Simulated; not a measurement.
# Zone-centre vibrations of BaC₂

BaC₂ in the trigonal space group R3̄m, with a = 5.083 Å and c = 7.362 Å. The modes were computed with PBEsol by linear response (a plane-wave cutoff of 420 eV and 6 × 6 × 6 k-points), at the computed lattice constants. Each line is drawn with a width of 6 cm⁻¹, chosen for the plot; the lines are those of transverse modes, and the longitudinal ones of polar modes lie higher.

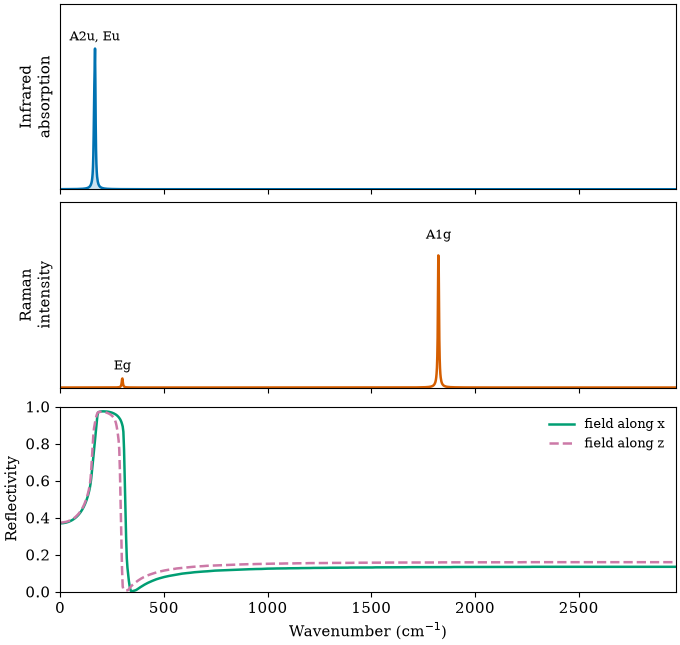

**At which wavenumber is the strongest infrared line?** 168.4 cm⁻¹.

**How many lines does the infrared spectrum show, counting those above 3 % of the strongest?** Two, although there are 6 optical modes at the zone centre.

**Is there a mode that shows in both spectra, and what does that say about the crystal?** No. That fits a crystal with a centre of inversion.

```
frequency (cm⁻¹)  modes  symmetry  infrared (strongest = 100)  Raman (strongest = 100)
           164.1      1       A2u                          46                        0
           168.4      2        Eu                         100                        0
           299.7      2        Eg                           0                      6.7
          1823.9      1       A1g                           0                      100
```

With the field along x more than 80 % of the light is reflected from about 165 to 305 cm⁻¹: the reststrahlen band. The reflectivity treats each mode as an oscillator whose damping is assumed to be 2 % of its frequency.

Whether BaC₂ takes this structure at room conditions isn't tested here.

Cost of the run (DFPT phonons and Raman tensors, PBEsol, BaC2, 3 atoms, k-mesh 6×6×6, cutoff 420 eV): 52 s of wall time on 4 threads of Arm Neoverse V2, shared host.
